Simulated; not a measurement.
# C₃H₇Cl₂Ga: a spread of methods and bases

How do the results and run time of C₃H₇Cl₂Ga respond when the settings are drawn wide?

The runs use an electronic-structure code, Gaussian basis; the settings change from run to run.

### 1 The molecule

The structure was relaxed beforehand with PBE0-D4 in a triple-zeta def2 set.

SMILES `C[CH](C)[Ga]([Cl])[Cl]`, 13 atoms, charge 0, spin multiplicity 1.

Atoms are counted from 1 here; the program's logs count them from 0.

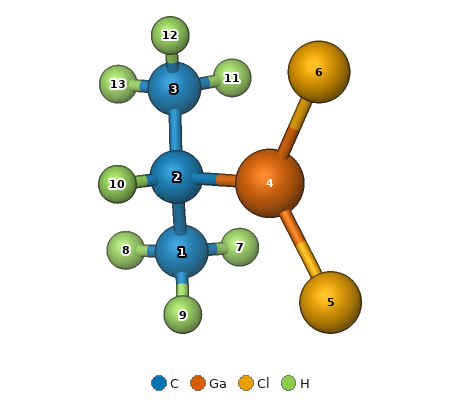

The geometry (carbon blue, gallium orange, chlorine amber, hydrogen green); atoms are numbered from 1 in the order of the file.

### 2 B2GP-PLYP/def2-TZVPD

Set apart from the defaults: charge +1, multiplicity 2.

File in.yaml:

```yaml
crystal:
  periodic: [false, false, false]
  atoms:
    - {symbol: C, position_ang: [0.535108, -0.449011, -1.326427]}
    - {symbol: C, position_ang: [0.374517, 0.214932, 0.035113]}
    - {symbol: C, position_ang: [0.483100, -0.772224, 1.190243]}
    - {symbol: Ga, position_ang: [-1.293881, 1.259165, 0.135215]}
    - {symbol: Cl, position_ang: [-2.249087, 2.106094, -1.586724]}
    - {symbol: Cl, position_ang: [-2.308433, 1.667331, 1.978836]}
    - {symbol: H, position_ang: [-0.225329, -1.217362, -1.490935]}
    - {symbol: H, position_ang: [1.511479, -0.940728, -1.394341]}
    - {symbol: H, position_ang: [0.462780, 0.266162, -2.148273]}
    - {symbol: H, position_ang: [1.156857, 0.976532, 0.149246]}
    - {symbol: H, position_ang: [-0.278980, -1.553605, 1.123969]}
    - {symbol: H, position_ang: [0.373209, -0.287444, 2.162385]}
    - {symbol: H, position_ang: [1.458660, -1.269843, 1.171693]}
basis:
  gaussian: {orbitals: def2-TZVPD}
total_charge: 1
magnetization: {spin_polarized: true, initial_magnetization: 1}
hamiltonian: {xc: {name: B2GP-PLYP}}
```

Started as:

```sh
$ dft run in.yaml --threads 4 --pin off --events-out ev --progress --plain --max-ram 11315MiB
```

Log:

```text
Functional definition: B2GP-PLYP
  name "B2GP-PLYP"
  cite "Karton, Tarnopolsky, Lamère, Schatz & Martin, J. Phys. Chem. A 112, 12868 (2008) doi:10.1021/jp801805p"
  cite "Becke, Phys. Rev. A 38, 3098 (1988) doi:10.1103/PhysRevA.38.3098"
  cite "Lee, Yang & Parr, Phys. Rev. B 37, 785 (1988) doi:10.1103/PhysRevB.37.785"
  parameter a = 0.65
  parameter c = 0.36
  exchange = (1 - a)*b88_x + a*exact_x
  correlation = (1 - c)*lyp_c + c*(mp2_os + mp2_ss)
2119 factors; integrals over basis functions are off by at most 7.8e-4 eV
mean field evaluation 1: about -80593.3701 eV, gradient 4.5e1 eV
mean field evaluation 2: about -80593.4552 eV, gradient 4.5e1 eV
mean field evaluation 4: about -80602.1552 eV, gradient 1.5e1 eV
mean field evaluation 8: about -80603.4056 eV, gradient 7.3e-1 eV
mean field evaluation 16: about -80603.4133 eV, gradient 9.4e-2 eV
mean field evaluation 32: about -80596.5744 eV, gradient 4.1e1 eV
mean field -80604.60076870 eV, -2962.1644424890 hartree, gradient 1.9e-6 eV, S^2 0.763119; 2 other end points of the search recorded, 0 dependent functions left out
22 core orbitals not correlated: weight in the atoms' cores, before any rotation towards them, 1.000 or more for the frozen orbitals, at most 0.000 for the correlated occupied ones
reference -80604.60092815 eV, -2962.1644483486 hartree; 23, 22 occupied and 275, 276 virtual orbitals, 2119 factors
second order -34.11774499 eV of doubles, -0.00000000 eV of singles
Total energy: -80616.88331634 eV, -2962.6158177895 hartree
```

Run time: 57 s. Hardware: 4 threads of Arm Neoverse V1, shared host; peak memory 1.8 GiB.

⟨S²⟩ 0.763.

### 3 RPA/def2-SVPD

Set apart from the defaults: the search for lower states set to full.

Changes to in.yaml since step 2:

```diff
@@ -17,5 +17,5 @@
 basis:
-  gaussian: {orbitals: def2-TZVPD}
-total_charge: 1
-magnetization: {spin_polarized: true, initial_magnetization: 1}
-hamiltonian: {xc: {name: B2GP-PLYP}}
+  gaussian: {orbitals: def2-SVPD}
+hamiltonian: {xc: {name: PBE0}}
+correlation: {method: rpa}
+scf: {lower_state_search: full}
```

Same command.

Log, cut to the lines that bear on the results:

```text
Functional definition: PBE0
  name "PBE0"
  cite "Adamo & Barone, J. Chem. Phys. 110, 6158 (1999) doi:10.1063/1.478522"
  cite "Perdew, Burke & Ernzerhof, Phys. Rev. Lett. 77, 3865 (1996) doi:10.1103/PhysRevLett.77.3865"
  parent pbe
[...]
2010 factors; integrals over basis functions are off by at most 9.6e-4 eV
[...]
mean field -80616.73657039 eV, -2962.6104249750 hartree, gradient 5.6e-6 eV, S^2 0.000000; 0 other end points of the search recorded, 0 dependent functions left out
22 core orbitals not correlated: weight in the atoms' cores, before any rotation towards them, 1.000 or more for the frozen orbitals, at most 0.000 for the correlated occupied ones
reference -80529.91669653 eV, -2959.4198534596 hartree; 23, 23 occupied and 163, 163 virtual orbitals, 2010 factors
Total energy: -80567.31769326 eV, -2960.7943147381 hartree
```

Run time: 13 s. Hardware: 4 threads of Arm Neoverse V1, shared host; peak memory 0.78 GiB.

### 4 B2PLYP/def2-mTZVP

Changes to in.yaml since step 3:

```diff
@@ -17,5 +17,4 @@
 basis:
-  gaussian: {orbitals: def2-SVPD}
-hamiltonian: {xc: {name: PBE0}}
-correlation: {method: rpa}
-scf: {lower_state_search: full}
+  gaussian: {orbitals: def2-mTZVP}
+hamiltonian: {xc: {name: B2PLYP}}
+output: {forces: true}
```

The command is unchanged.

Log, cut to the lines that bear on the results:

```text
Functional definition: B2PLYP
  name "B2PLYP"
  cite "Grimme, J. Chem. Phys. 124, 034108 (2006) doi:10.1063/1.2148954"
  cite "Becke, Phys. Rev. A 38, 3098 (1988) doi:10.1103/PhysRevA.38.3098"
  cite "Lee, Yang & Parr, Phys. Rev. B 37, 785 (1988) doi:10.1103/PhysRevB.37.785"
[...]
1483 factors; integrals over basis functions are off by at most 1.1e-3 eV
[...]
mean field -80623.18928550 eV, -2962.8475578815 hartree, gradient 1.2e-6 eV, S^2 0.000000; 0 other end points of the search recorded, 0 dependent functions left out
22 core orbitals not correlated: weight in the atoms' cores, before any rotation towards them, 1.000 or more for the frozen orbitals, at most 0.000 for the correlated occupied ones
reference -80623.18949706 eV, -2962.8475656562 hartree; 23, 23 occupied and 113, 113 virtual orbitals, 1483 factors
second order -29.42341194 eV of doubles, -0.00000000 eV of singles
[...]
Atom 3 at    -1.293881     1.259165     0.135215 Å, force     0.104532    -0.080935    -0.008349 eV/Å
Atom 4 at    -2.249087     2.106094    -1.586724 Å, force    -0.140793     0.129142    -0.259626 eV/Å
Atom 5 at    -2.308433     1.667331     1.978836 Å, force    -0.149922     0.062887     0.278539 eV/Å
Atom 6 at    -0.225329    -1.217362    -1.490935 Å, force     0.057007     0.053969     0.006129 eV/Å
Atom 7 at     1.511479    -0.940728    -1.394341 Å, force    -0.071911     0.037917    -0.005383 eV/Å
Atom 8 at     0.462780     0.266162    -2.148273 Å, force     0.019906    -0.065058     0.057300 eV/Å
Atom 9 at     1.156857     0.976532     0.149246 Å, force    -0.011741    -0.076370    -0.010122 eV/Å
Atom 10 at    -0.278980    -1.553605     1.123969 Å, force     0.056847     0.053575     0.010101 eV/Å
Atom 11 at     0.373209    -0.287444     2.162385 Å, force     0.022711    -0.048805    -0.071026 eV/Å
Atom 12 at     1.458660    -1.269843     1.171693 Å, force    -0.072213     0.035720     0.011890 eV/Å
Dipole moment:     0.563107    -0.352809    -0.034027 e Å
```

Run time: 12 s. Hardware: 4 threads of Arm Neoverse V1, shared host; peak memory 0.58 GiB.

Largest force 0.323 eV/Å, dipole 3.20 D.

### 5 wB97/def2-TZVPP

Options: atoms shaken by 0.08 Å.

File in.yaml:

```yaml
crystal:
  periodic: [false, false, false]
  atoms:
    - {symbol: C, position_ang: [0.616173, -0.536998, -1.306591]}
    - {symbol: C, position_ang: [0.219008, 0.114283, 0.101621]}
    - {symbol: C, position_ang: [0.612586, -0.816898, 1.009076]}
    - {symbol: Ga, position_ang: [-1.149050, 1.147418, 0.106790]}
    - {symbol: Cl, position_ang: [-2.376952, 2.143737, -1.727952]}
    - {symbol: Cl, position_ang: [-2.326538, 1.552617, 1.951958]}
    - {symbol: H, position_ang: [-0.216924, -1.062709, -1.378676]}
    - {symbol: H, position_ang: [1.540556, -0.903642, -1.447539]}
    - {symbol: H, position_ang: [0.567781, 0.197641, -2.081589]}
    - {symbol: H, position_ang: [1.151479, 1.108878, 0.179857]}
    - {symbol: H, position_ang: [-0.152041, -1.705739, 1.091378]}
    - {symbol: H, position_ang: [0.376799, -0.385018, 2.209133]}
    - {symbol: H, position_ang: [1.426449, -1.120713, 1.162140]}
basis:
  gaussian: {orbitals: def2-TZVPP}
hamiltonian: {xc: {name: wB97}}
```

The command is unchanged.

Log, cut to the lines that bear on the results:

```text
Functional definition: wB97
  name "wB97"
  cite "Chai & Head-Gordon, J. Chem. Phys. 128, 084106 (2008) doi:10.1063/1.2834918"
  cite "Becke, J. Chem. Phys. 107, 8554 (1997) doi:10.1063/1.475007"
[...]
  # The coefficients of nought are those of the uniform gas.
[...]
      + integral(e_c_pw_opposite_spin*poly(b97_u_opposite, 1, cos1, cos2, cos3, cos4))
1909 factors; their error is unknown
523 factors; integrals over basis functions are off by at most 4.2e-5 eV
[...]
mean field -80652.21710056 eV, -2963.9143104094 hartree, gradient 3.2e-5 eV, S^2 0.000000; 0 other end points of the search recorded, 0 dependent functions left out
reference -80652.21708856 eV, -2963.9143099683 hartree; 45, 45 occupied and 278, 278 virtual orbitals, 1909 factors
Total energy: -80652.21708856 eV, -2963.9143099683 hartree
```

It took 14 s on 4 threads of Arm Neoverse V1, shared host; peak memory 0.95 GiB.

### 6 B3LYP/def2-TZVP

Options: relativity set to none.

File in.yaml:

```yaml
crystal:
  periodic: [false, false, false]
  atoms:
    - {symbol: C, position_ang: [0.535108, -0.449011, -1.326427]}
    - {symbol: C, position_ang: [0.374517, 0.214932, 0.035113]}
    - {symbol: C, position_ang: [0.483100, -0.772224, 1.190243]}
    - {symbol: Ga, position_ang: [-1.293881, 1.259165, 0.135215]}
    - {symbol: Cl, position_ang: [-2.249087, 2.106094, -1.586724]}
    - {symbol: Cl, position_ang: [-2.308433, 1.667331, 1.978836]}
    - {symbol: H, position_ang: [-0.225329, -1.217362, -1.490935]}
    - {symbol: H, position_ang: [1.511479, -0.940728, -1.394341]}
    - {symbol: H, position_ang: [0.462780, 0.266162, -2.148273]}
    - {symbol: H, position_ang: [1.156857, 0.976532, 0.149246]}
    - {symbol: H, position_ang: [-0.278980, -1.553605, 1.123969]}
    - {symbol: H, position_ang: [0.373209, -0.287444, 2.162385]}
    - {symbol: H, position_ang: [1.458660, -1.269843, 1.171693]}
basis:
  gaussian: {orbitals: def2-TZVP}
hamiltonian: {xc: {name: B3LYP}, pseudopotentials: {relativity: none}}
output: {forces: true}
```

Same command.

Log, cut to the lines that bear on the results:

```text
Functional definition: B3LYP
  name "B3LYP"
  cite "Stephens, Devlin, Chabalowski & Frisch, J. Phys. Chem. 98, 11623 (1994) doi:10.1021/j100096a001"
  cite "Becke, Phys. Rev. A 38, 3098 (1988) doi:10.1103/PhysRevA.38.3098"
  cite "Lee, Yang & Parr, Phys. Rev. B 37, 785 (1988) doi:10.1103/PhysRevB.37.785"
  cite "Vosko, Wilk & Nusair, Can. J. Phys. 58, 1200 (1980) doi:10.1139/p80-159"
[...]
1777 factors; their error is unknown
[...]
mean field -80656.28483648 eV, -2964.0637969471 hartree, gradient 9.1e-6 eV, S^2 0.000000; 0 other end points of the search recorded, 0 dependent functions left out
[...]
reference -80656.28516012 eV, -2964.0638088407 hartree; 45, 45 occupied and 212, 212 virtual orbitals, 1777 factors
Total energy: -80656.28516012 eV, -2964.0638088407 hartree
Atom 0 at     0.535108    -0.449011    -1.326427 Å, force     0.045149    -0.096424    -0.216062 eV/Å
[...]
Atom 3 at    -1.293881     1.259165     0.135215 Å, force     0.038613    -0.004911    -0.000029 eV/Å
Atom 4 at    -2.249087     2.106094    -1.586724 Å, force    -0.155223     0.140405    -0.264091 eV/Å
Atom 5 at    -2.308433     1.667331     1.978836 Å, force    -0.164421     0.072820     0.285160 eV/Å
Atom 6 at    -0.225329    -1.217362    -1.490935 Å, force     0.023288     0.011876    -0.009536 eV/Å
Atom 7 at     1.511479    -0.940728    -1.394341 Å, force    -0.016491     0.006806    -0.013521 eV/Å
Atom 8 at     0.462780     0.266162    -2.148273 Å, force     0.014625    -0.033470     0.015208 eV/Å
Atom 9 at     1.156857     0.976532     0.149246 Å, force    -0.027140    -0.029895    -0.004497 eV/Å
Atom 10 at    -0.278980    -1.553605     1.123969 Å, force     0.022746     0.008980     0.013210 eV/Å
Atom 11 at     0.373209    -0.287444     2.162385 Å, force     0.015545    -0.028807    -0.022548 eV/Å
Atom 12 at     1.458660    -1.269843     1.171693 Å, force    -0.017009     0.003255     0.014168 eV/Å
Dipole moment:     0.549762    -0.348505    -0.033745 e Å
```

Wall time 9 s (4 threads of Arm Neoverse V1, shared host); peak memory 1 GiB.

Largest force 0.337 eV/Å, dipole 3.13 D.

[end of part 1 of 2]
